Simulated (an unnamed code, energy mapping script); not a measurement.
# EuNiGe3: energy mapping under PBE+U (6 eV), part 3 of 3

How strongly do the moments of EuNiGe3 couple under PBE+U (6 eV)? The plan is to run several orders and fit a Heisenberg model.

PBE with U = 6 eV on Eu f, ortho-atomic projectors; plane waves, U on orthogonalised atomic orbitals unless named otherwise, collinear spin, no spin–orbit coupling.

So far. Step 6 (Run 3 (parallel; cell B, 10 atoms)): The run ends ferromagnetic. For each magnetic atom its energy differs from the parallel run of the first cell by 1.28 meV, an error that one common reference would have brought in. Step 7 (Compensated +− start in cell B (10 atoms)): The run ends antiferromagnetic, 1.30 meV a magnetic atom below the parallel order of its cell (energies taken at zero occupation width, not the printed F).

### 8. Parallel start in cell C (10 atoms)

A new cell needs its own zero of energy.

This run holds the same structure in another cell (a 4.332 → 5.784 Å, b 4.332 → 5.784 Å, c 9.813 → 6.126 Å, γ 90.0 → 116.1°).

Contents of input.yaml:

```yaml
crystal:
  lattice:
    - [2.16576158, -2.16576158, -4.90647987]
    - [2.16576158, -2.16576158, 4.90647987]
    - [-4.33152316, -4.33152316, 0.0]
  atoms:
    - { symbol: Eu, position: [0.49836701, 0.50163299, 0.5], spin: 7.0 }
    - { symbol: Eu, position: [0.99836701, 0.00163299, 0.0], spin: 7.0 }
    - { symbol: Ni, position: [0.15406232, 0.84593768, 0.5] }
    - { symbol: Ni, position: [0.65406232, 0.34593768, 0.0] }
    - { symbol: Ge, position: [0.50262709, 0.99737291, 0.25] }
    - { symbol: Ge, position: [0.00262709, 0.49737291, 0.75] }
    - { symbol: Ge, position: [0.00262709, 0.49737291, 0.25] }
    - { symbol: Ge, position: [0.50262709, 0.99737291, 0.75] }
    - { symbol: Ge, position: [0.91681549, 0.08318451, 0.5] }
    - { symbol: Ge, position: [0.41681549, 0.58318451, 0.0] }
magnetization:
  spin_polarized: true
kpoints:
  mp_grid: { grid: [6, 6, 5] }
hamiltonian:
  xc: pbe
  hubbard:
    sites:
      - { species: Eu, l: f, u_eff: 6.0 }
      - { site: 0, l: f, u_eff: 6.0, starting_ns: [{ spin: up, occupation_matrix: eu1_major }, { spin: down, occupation_matrix: eu1_minor }] }
      - { site: 1, l: f, u_eff: 6.0, starting_ns: [{ spin: up, occupation_matrix: eu1_major }, { spin: down, occupation_matrix: eu1_minor }] }
    projectors: ortho-atomic
    occupation_matrices:
      eu1_major:
        matrix:
          - [0.991, 0.0, 0.0, 0.0, 0.0, 0.0, 0.0]
          - [0.0, 0.989, 0.0, 0.0, 0.0, -0.004, 0.0]
          - [0.0, 0.0, 0.989, 0.0, 0.0, 0.0, 0.004]
          - [0.0, 0.0, 0.0, 0.99, 0.0, 0.0, 0.0]
          - [0.0, 0.0, 0.0, 0.0, 0.986, 0.0, 0.0]
          - [0.0, -0.004, 0.0, 0.0, 0.0, 0.989, 0.0]
          - [0.0, 0.0, 0.004, 0.0, 0.0, 0.0, 0.989]
      eu1_minor:
        matrix:
          - [0.002, 0.0, 0.0, 0.0, 0.0, 0.0, 0.0]
          - [0.0, 0.002, 0.0, 0.0, 0.0, 0.0, 0.0]
          - [0.0, 0.0, 0.002, 0.0, 0.0, 0.0, 0.0]
          - [0.0, 0.0, 0.0, 0.003, 0.0, 0.0, 0.0]
          - [0.0, 0.0, 0.0, 0.0, 0.002, 0.0, 0.0]
          - [0.0, 0.0, 0.0, 0.0, 0.0, 0.002, 0.0]
          - [0.0, 0.0, 0.0, 0.0, 0.0, 0.0, 0.002]
scf:
  occupations: { method: fermi_dirac, width: 0.1 }
output:
  eigenvalues: true
```

Started as:

```bash
dft run input.yaml --threads 4 --pin off --max-ram 8192MiB --backend cpu --events-out ev --progress --plain --runs-dir out
```

Numbers of over 12 decimals in the logs are rounded to 6 here.

Output:

```text
[...]
Crystal: 10 atoms, lattice volume = 184.112 Å³
Basis set: ecut = 420 eV, 3591 PW (Γ)
Bands: 101, of which v1, the nominal top of the filled ones, is band 77 counted from 1 (76 counted from 0)
Symmetry: 8 space group operations
[...]
k-points: 39 of 180 (time reversal used)
[...]
Starting moments: Σ|m| = 14 μB on 2 of 10 sites
[...]
k-point 1 ↑: bands = [... 73 lower, 11.5132, 11.5161, 11.5609, 11.5826, 11.6211, 11.6256, 11.6326, 11.7963, ... 20 higher]
  k-point 2 ↑: bands = [... 73 lower, 11.5319, 11.5340, 11.5890, 11.6184, 11.6231, 11.6295, 11.6315, 11.7926, ... 20 higher]
  k-point 38 ↓: bands = [... 73 lower, 15.0073, 15.0431, 15.7575, 15.8663, 15.9640, 17.1529, 17.3140, 17.9549, ... 20 higher]
Occupation matrices written to <dir>
[key lines of the parts left out:]
SCF converged after 19 iterations
Magnetization: 13.9061 μB (83.9530 up, 70.0470 down)
Free energy (F): -54986.736265 eV
Fermi energy:    13.227873 eV
```

Wall time 95 s (4 threads of Arm Neoverse V1, shared host); peak memory 1.6 GiB; 6.2 min of CPU time.

The run ends ferromagnetic. For each magnetic atom its energy differs from the parallel run of the first cell by 2.41 meV, an error that one common reference would have brought in.

### 9. Compensated +− start in cell C (10 atoms)

This order reverses 4 of the 4 neighbours at 4.33 Å, 4 of the 8 neighbours at 5.78 Å and 0 of the 4 neighbours at 6.13 Å, counted for an average magnetic atom.

input.yaml: that of step 8 with these lines changed.

```diff
@@ -7,3 +7,3 @@
     - { symbol: Eu, position: [0.49836701, 0.50163299, 0.5], spin: 7.0 }
-    - { symbol: Eu, position: [0.99836701, 0.00163299, 0.0], spin: 7.0 }
+    - { symbol: Eu, position: [0.99836701, 0.00163299, 0.0], spin: -7.0 }
     - { symbol: Ni, position: [0.15406232, 0.84593768, 0.5] }
@@ -26,3 +26,3 @@
       - { site: 0, l: f, u_eff: 6.0, starting_ns: [{ spin: up, occupation_matrix: eu1_major }, { spin: down, occupation_matrix: eu1_minor }] }
-      - { site: 1, l: f, u_eff: 6.0, starting_ns: [{ spin: up, occupation_matrix: eu1_major }, { spin: down, occupation_matrix: eu1_minor }] }
+      - { site: 1, l: f, u_eff: 6.0, starting_ns: [{ spin: up, occupation_matrix: eu1_minor }, { spin: down, occupation_matrix: eu1_major }] }
     projectors: ortho-atomic
```

Output:

```text
[...]
Crystal: 10 atoms, lattice volume = 184.112 Å³
Basis set: ecut = 420 eV, 3591 PW (Γ)
Bands: 101, of which v1, the nominal top of the filled ones, is band 77 counted from 1 (76 counted from 0)
Symmetry: 4 space group operations
[...]
k-points: 39 of 180 (time reversal used)
[...]
Starting moments: Σ|m| = 14 μB on 2 of 10 sites
[...]
k-point 1 ↑: bands = [... 73 lower, 11.7443, 11.8897, 11.9183, 12.7467, 12.8469, 14.7642, 14.9138, 14.9677, ... 20 higher]
  k-point 2 ↑: bands = [... 73 lower, 11.7884, 11.8053, 11.8841, 12.0245, 13.3632, 14.4699, 15.1133, 15.1383, ... 20 higher]
  k-point 38 ↓: bands = [... 73 lower, 12.5235, 12.8453, 12.8938, 13.2330, 13.3968, 14.7554, 14.8667, 14.8829, ... 20 higher]
Occupation matrices written to <dir>
[key lines of the parts left out:]
SCF converged after 21 iterations
Magnetization: 0.0000 μB (77.0000 up, 77.0000 down)
Free energy (F): -54986.734663 eV
Fermi energy:    13.230852 eV
```

Wall time 1.7 min (4 threads); peak memory 1.6 GiB.

The run ends antiferromagnetic, 0.67 meV a magnetic atom above the parallel order of its cell (energies taken at zero occupation width, not the printed F).

### 10. Run 7 (parallel; cell D, 15 atoms)

A new cell needs its own zero of energy.

Contents of input.yaml:

```yaml
crystal:
  lattice:
    - [4.33152316, 0.0, 0.0]
    - [2.16576158, -2.16576158, -4.90647987]
    - [2.16576158, 10.8288079, -4.90647987]
  atoms:
    - { symbol: Eu, position: [0.00163299, 0.99727835, 0.99945567], spin: 7.0 }
    - { symbol: Eu, position: [0.00163299, 0.663945017, 0.332789003], spin: 7.0 }
    - { symbol: Eu, position: [0.00163299, 0.330611683, 0.666122337], spin: 7.0 }
    - { symbol: Ni, position: [0.34593768, 0.4234372, 0.88468744] }
    - { symbol: Ni, position: [0.34593768, 0.090103867, 0.218020773] }
    - { symbol: Ni, position: [0.34593768, 0.756770533, 0.551354107] }
    - { symbol: Ge, position: [0.74737291, 0.587711817, 0.917542363] }
    - { symbol: Ge, position: [0.74737291, 0.254378483, 0.250875697] }
    - { symbol: Ge, position: [0.74737291, 0.92104515, 0.58420903] }
    - { symbol: Ge, position: [0.24737291, 0.42104515, 0.08420903] }
    - { symbol: Ge, position: [0.24737291, 0.087711817, 0.417542363] }
    - { symbol: Ge, position: [0.24737291, 0.754378483, 0.750875697] }
    - { symbol: Ge, position: [0.58318451, 0.028025817, 0.805605163] }
    - { symbol: Ge, position: [0.58318451, 0.694692483, 0.138938497] }
    - { symbol: Ge, position: [0.58318451, 0.36135915, 0.47227183] }
magnetization:
  spin_polarized: true
kpoints:
  mp_grid: { grid: [8, 8, 8] }
hamiltonian:
  xc: pbe
  hubbard:
    sites:
      - { species: Eu, l: f, u_eff: 6.0 }
      - { site: 0, l: f, u_eff: 6.0, starting_ns: [{ spin: up, occupation_matrix: eu1_major }, { spin: down, occupation_matrix: eu1_minor }] }
      - { site: 1, l: f, u_eff: 6.0, starting_ns: [{ spin: up, occupation_matrix: eu1_major }, { spin: down, occupation_matrix: eu1_minor }] }
      - { site: 2, l: f, u_eff: 6.0, starting_ns: [{ spin: up, occupation_matrix: eu1_major }, { spin: down, occupation_matrix: eu1_minor }] }
    projectors: ortho-atomic
    occupation_matrices:
      eu1_major:
        matrix:
          - [0.991, 0.0, 0.0, 0.0, 0.0, 0.0, 0.0]
          - [0.0, 0.989, 0.0, 0.0, 0.0, -0.004, 0.0]
          - [0.0, 0.0, 0.989, 0.0, 0.0, 0.0, 0.004]
          - [0.0, 0.0, 0.0, 0.99, 0.0, 0.0, 0.0]
          - [0.0, 0.0, 0.0, 0.0, 0.986, 0.0, 0.0]
          - [0.0, -0.004, 0.0, 0.0, 0.0, 0.989, 0.0]
          - [0.0, 0.0, 0.004, 0.0, 0.0, 0.0, 0.989]
      eu1_minor:
        matrix:
          - [0.002, 0.0, 0.0, 0.0, 0.0, 0.0, 0.0]
          - [0.0, 0.002, 0.0, 0.0, 0.0, 0.0, 0.0]
          - [0.0, 0.0, 0.002, 0.0, 0.0, 0.0, 0.0]
          - [0.0, 0.0, 0.0, 0.003, 0.0, 0.0, 0.0]
          - [0.0, 0.0, 0.0, 0.0, 0.002, 0.0, 0.0]
          - [0.0, 0.0, 0.0, 0.0, 0.0, 0.002, 0.0]
          - [0.0, 0.0, 0.0, 0.0, 0.0, 0.0, 0.002]
scf:
  occupations: { method: fermi_dirac, width: 0.1 }
output:
  eigenvalues: true
```

Output:

```text
Engine: dft, aarch64-unknown-linux-gnu
Pseudopotentials: kind: paw
Pseudopotential: Eu, paw, valence charge 17, recommended cutoff 420 eV (normal), Eu.paw
Pseudopotential: Ni, paw, valence charge 18, recommended cutoff 420 eV (normal), Ni.paw
Pseudopotential: Ge, paw, valence charge 14, recommended cutoff 420 eV (normal), Ge.paw
Functional definition: PBE
  parameter kappa = 0.804
  parameter beta = 0.066725
  exchange = pbe_x(kappa = kappa, mu = beta*pi^2/3)
  correlation = pbe_c(beta = beta)
Crystal: 15 atoms, lattice volume = 276.167 Å³
[...]
SCF iter   9: F=—  HF=-82479.921943 eV  |F-HF|=—  |Δ(HF+E_count)|=   1.95e-1  Δρ=1.78e-3 (↑1.60e-3 ↓1.78e-3)  dr2=2.08e-2  dr2_m=9.90e-4  M=20.867 μB ∫|m|=21.485 μB  β_m=1.00  ethr=7.02e-6  ⟨swp⟩=2.0  Hψ=59026  notcnv=0  defer=5033
SCF iter  10: F=—  HF=-82480.017640 eV  |F-HF|=—  |Δ(HF+E_count)|=   9.57e-2  Δρ=6.12e-4 (↑6.12e-4 ↓4.88e-4)  dr2=9.95e-4  dr2_m=3.06e-4  M=20.867 μB ∫|m|=21.492 μB  β_m=1.00  ethr=7.02e-6  ⟨swp⟩=2.0  Hψ=73768  notcnv=0  defer=5033
SCF iter  11: F=—  HF=-82480.064184 eV  |F-HF|=—  |Δ(HF+E_count)|=   4.65e-2  Δρ=6.10e-4 (↑6.10e-4 ↓5.32e-4)  dr2=2.18e-3  dr2_m=3.06e-5  M=20.874 μB ∫|m|=21.501 μB  β_m=1.00  ethr=4.31e-7  ⟨swp⟩=2.5  Hψ=73849  notcnv=0  defer=5033
```

It took 11 min on 4 threads; peak memory 7.5 GiB.

The run was stopped unfinished when the time set aside for it ran out, so what it printed is not taken as a result.

### 11. Run 8 (parallel; cell E, 15 atoms)

A new cell needs its own zero of energy.

input.yaml, the sections that differ from step 10:

```yaml
crystal:
  lattice:
    - [2.16576158, -2.16576158, -4.90647987]
    - [2.16576158, -2.16576158, 4.90647987]
    - [-8.66304632, -4.33152316, 0.0]
  atoms:
    - { symbol: Eu, position: [0.331700343, 0.334966323, 0.666666667], spin: 7.0 }
    - { symbol: Eu, position: [0.665033677, 0.668299657, 0.333333333], spin: 7.0 }
    - { symbol: Eu, position: [0.99836701, 0.00163299, 0.0], spin: 7.0 }
    - { symbol: Ni, position: [0.987395653, 0.679271013, 0.666666667] }
    - { symbol: Ni, position: [0.320728987, 0.012604347, 0.333333333] }
    - { symbol: Ni, position: [0.65406232, 0.34593768, 0.0] }
    - { symbol: Ge, position: [0.25262709, 0.74737291, 0.5] }
    - { symbol: Ge, position: [0.585960423, 0.080706243, 0.166666667] }
    - { symbol: Ge, position: [0.919293757, 0.414039577, 0.833333333] }
    - { symbol: Ge, position: [0.75262709, 0.24737291, 0.5] }
    - { symbol: Ge, position: [0.085960423, 0.580706243, 0.166666667] }
    - { symbol: Ge, position: [0.419293757, 0.914039577, 0.833333333] }
    - { symbol: Ge, position: [0.750148823, 0.916517843, 0.666666667] }
    - { symbol: Ge, position: [0.083482157, 0.249851177, 0.333333333] }
    - { symbol: Ge, position: [0.41681549, 0.58318451, 0.0] }
kpoints:
  mp_grid: { grid: [6, 6, 6] }
# magnetization, hamiltonian, scf, output: as in step 10
```

Output:

```text
[...]
Crystal: 15 atoms, lattice volume = 276.167 Å³
Basis set: ecut = 420 eV, 5401 PW (Γ)
Bands: 152, of which v1, the nominal top of the filled ones, is band 116 counted from 1 (115 counted from 0)
Symmetry: 12 space group operations
[...]
k-points: 46 of 216 (time reversal used)
[...]
Starting moments: Σ|m| = 21 μB on 3 of 15 sites
[...]
k-point 1 ↑: bands = [... 112 lower, 11.5595, 11.5706, 11.5840, 11.6043, 11.6283, 11.6326, 11.6332, 11.6334, ... 32 higher]
  k-point 2 ↑: bands = [... 112 lower, 11.5310, 11.5904, 11.6190, 11.6222, 11.6276, 11.6330, 11.6344, 11.7118, ... 32 higher]
  k-point 45 ↓: bands = [... 112 lower, 15.7827, 15.7827, 15.8466, 16.9452, 16.9452, 17.0551, 17.0551, 17.5838, ... 32 higher]
Occupation matrices written to <dir>
[key lines of the parts left out:]
SCF converged after 18 iterations
Magnetization: 20.8771 μB (125.9386 up, 105.0614 down)
Free energy (F): -82480.119547 eV
Fermi energy:    13.235385 eV
```

Elapsed: 5 min, on 4 threads; peak memory 3.4 GiB; 19 min of CPU time.

The run ends ferromagnetic. For each magnetic atom its energy differs from the parallel run of the first cell by -4.49 meV, an error that one common reference would have brought in.

### 12. Run 9 (uncompensated ++−; cell E, 15 atoms)

This order reverses 2.67 of the 4 neighbours at 4.33 Å, 2.67 of the 8 neighbours at 5.78 Å and 1.33 of the 4 neighbours at 6.13 Å, counted for an average magnetic atom.

input.yaml: that of step 11 with these lines changed.

```diff
@@ -8,3 +8,3 @@
     - { symbol: Eu, position: [0.665033677, 0.668299657, 0.333333333], spin: 7.0 }
-    - { symbol: Eu, position: [0.99836701, 0.00163299, 0.0], spin: 7.0 }
+    - { symbol: Eu, position: [0.99836701, 0.00163299, 0.0], spin: -7.0 }
     - { symbol: Ni, position: [0.987395653, 0.679271013, 0.666666667] }
@@ -32,3 +32,3 @@
       - { site: 1, l: f, u_eff: 6.0, starting_ns: [{ spin: up, occupation_matrix: eu1_major }, { spin: down, occupation_matrix: eu1_minor }] }
-      - { site: 2, l: f, u_eff: 6.0, starting_ns: [{ spin: up, occupation_matrix: eu1_major }, { spin: down, occupation_matrix: eu1_minor }] }
+      - { site: 2, l: f, u_eff: 6.0, starting_ns: [{ spin: up, occupation_matrix: eu1_minor }, { spin: down, occupation_matrix: eu1_major }] }
     projectors: ortho-atomic
```

Output:

```text
[...]
Crystal: 15 atoms, lattice volume = 276.167 Å³
Basis set: ecut = 420 eV, 5401 PW (Γ)
Bands: 152, of which v1, the nominal top of the filled ones, is band 116 counted from 1 (115 counted from 0)
Symmetry: 4 space group operations
[...]
k-points: 46 of 216 (time reversal used)
[...]
Starting moments: Σ|m| = 21 μB on 3 of 15 sites
[...]
k-point 1 ↑: bands = [... 112 lower, 11.6320, 11.6337, 11.7713, 11.8021, 11.8463, 11.9620, 13.1327, 13.3340, ... 32 higher]
  k-point 2 ↑: bands = [... 112 lower, 11.6893, 11.7197, 11.7376, 11.9152, 11.9469, 12.0298, 12.6385, 12.8172, ... 32 higher]
  k-point 45 ↓: bands = [... 112 lower, 13.5939, 13.7121, 14.5979, 14.7378, 14.8279, 14.9976, 15.3301, 15.5076, ... 32 higher]
Occupation matrices written to <dir>
[key lines of the parts left out:]
SCF converged after 19 iterations
Magnetization: 6.9586 μB (118.9793 up, 112.0207 down)
Free energy (F): -82480.118489 eV
Fermi energy:    13.237822 eV
```

Elapsed: 5 min, on 4 threads; peak memory 3.5 GiB; 20 min of CPU time.

The run ends ferrimagnetic, 0.42 meV a magnetic atom above the parallel order of its cell (energies taken at zero occupation width, not the printed F).

### 13. The fit

Each energy difference is a sum of couplings weighted by the pairs that the order reverses. A few near shells are fitted to the differences by least squares. Energies are those extrapolated to zero occupation width, not the free energies F.

The orders that converged (zero: parallel moments in the same cell):

```
                      order  atoms  energy (meV a magnetic atom)  moments (μB)  moments kept as typed  opposed neighbours at 4.33, 5.78, 6.13 Å
         parallel in cell A     10                          0.00          6.89                    yes                                   0, 0, 0
   compensated +− in cell A     10                         -0.40          6.89                    yes                                   2, 4, 4
         parallel in cell B     10                          0.00          6.89                    yes                                   0, 0, 0
   compensated +− in cell B     10                         -1.30          6.89                    yes                                   0, 8, 0
         parallel in cell C     10                          0.00          6.88                    yes                                   0, 0, 0
   compensated +− in cell C     10                          0.67          6.89                    yes                                   4, 4, 0
         parallel in cell E     15                          0.00          6.89                    yes                                   0, 0, 0
uncompensated ++− in cell E     15                          0.42          6.89                    yes                          2.67, 2.67, 1.33
```

Couplings from the energies, with E = −Σ J e·e over ordered pairs:

```
 pair  distance (Å)  neighbours  J (meV)
Eu–Eu          4.33           4    0.171
Eu–Eu          5.78           8  -0.0819
Eu–Eu          6.13           4  -0.0504
```

Adding the shell at 8.42 Å gives 0.17, -0.10, -0.051 and 0.0099 meV and a mean-field temperature of 8.58 K, an exact solve that tests nothing.

Limits of this fit: the parallel runs differ by 6.9 meV between cells, so mesh or basis is not converged; 1 of the orders did not finish or lost their signs.

In mean field these couplings order at 8.8 K, at q = (1.00, 1.00, 1.00) in fractions of the conventional cell's reciprocal vectors, and give a Curie–Weiss temperature of -1.34 K.

### 14. Ordering temperature by Monte Carlo

Mean field ignores fluctuations and overstates the ordering temperature, so the model is also sampled. The heat capacity peaks where order sets in.

Classical unit spins with these couplings on 10×10×4 copies of a cell that holds the lowest order (800 spins), heat-bath sweeps, cooled from random directions, 1205 sweeps to settle and 3616 measured at each temperature, averaged over 4 runs.

```
T (K)  order along the lowest pattern  net moment  heat capacity (k_B a spin)
 1.06                            0.94        0.01                        1.03
 1.80                            0.90        0.01                        1.05
 2.93                            0.83        0.01                        1.18
 3.68                            0.77        0.02                        1.28
 4.43                            0.71        0.02                        1.44
 5.55                            0.57        0.02                        1.87
 6.30                            0.41        0.02                        2.13
 7.05                            0.19        0.03                        1.21
 7.80                            0.11        0.03                        0.59
 8.93                            0.08        0.03                        0.37
 9.68                            0.07        0.03                        0.28
```

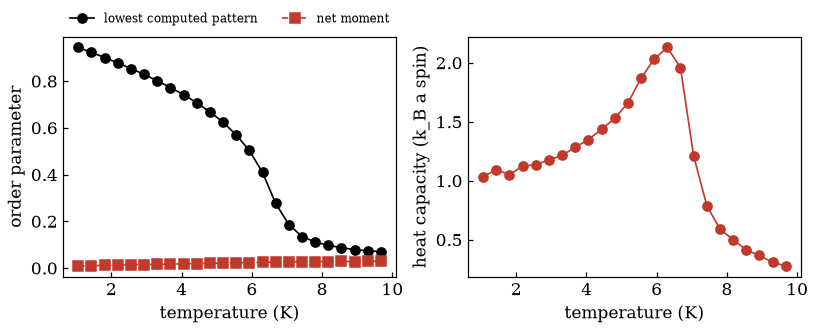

Order parameter and heat capacity against temperature.

The smoothed heat capacity peaks at 6.2 K.

### 15. Summary of results

```
lowest order tried                    : compensated +− in cell B
largest fitted value, Eu–Eu at 4.33 Å : 0.171 meV
ordering temperature, mean field      : 8.8 K
heat-capacity peak, Monte Carlo       : 6.2 K
```

What this shows: Of the orders tried, EuNiGe3 prefers the order “compensated +− in cell B” under PBE+U (6 eV), with 0 of 4 neighbours at 4.33 Å, 8 of 8 neighbours at 5.78 Å and 0 of 4 neighbours at 6.13 Å opposed, and the heat capacity of the fitted model peaks near 6.2 K (Monte Carlo, classical spins). The largest fitted coupling is the Eu–Eu pair at 4.33 Å, ferromagnetic at 0.17 meV. The orders also reverse pairs at 8.42 and 8.66 Å, which are not fitted, so the fitted values hold their part too. With 4 differences for 3 couplings the fit misses by 0.077 meV at most, which is not small: farther shells, terms beyond the Heisenberg form or the mesh can cause that. In the fitted orders moments change by up to 0.11 % against the parallel run of the same cell, so their size stays put. Every order is gapless on its mesh at this level. In a metal exchange reaches farther, and a short model of fixed moments is less apt. The fit is in doubt: the parallel runs differ by 6.9 meV between cells, so mesh or basis is not converged. The couplings are then rough, the small ones most of all. Monte Carlo puts the peak at 0.70 of the mean-field temperature, since mean field leaves out fluctuations. In tests on simple cubic and body-centred models such peaks lay 5 to 6 % under the bulk value.

Calculation against experiment:

```
                             quantity  measured  PBE+U (6 eV), Monte Carlo
ordering temperature (spin model) (K)      13.6              6.2 (-54.4 %)
```

Measured values from arxiv:1211.3705 (2012).

Verdict: The ordering temperature is off by -54.4 %: a clear miss. No cell relaxation is part of this session. Limits of convergence are named above.

[Logs and program files are shortened in this print: banners, set-up blocks, solver, clock and traceback lines can be left out without a mark of their own.]

[Logs are printed without paths, hosts, clocks, repeated set-up lines and the standing remarks that a program may print on its own settings, such as how far it seeks lower states.]

[Hosts, paths, dates, database ids (printed as entryN), source tags and the programs' standing remarks are cut or masked in the printed files.]

[Where a cell is said to come from a database of computed structures, the database is the Materials Project.]
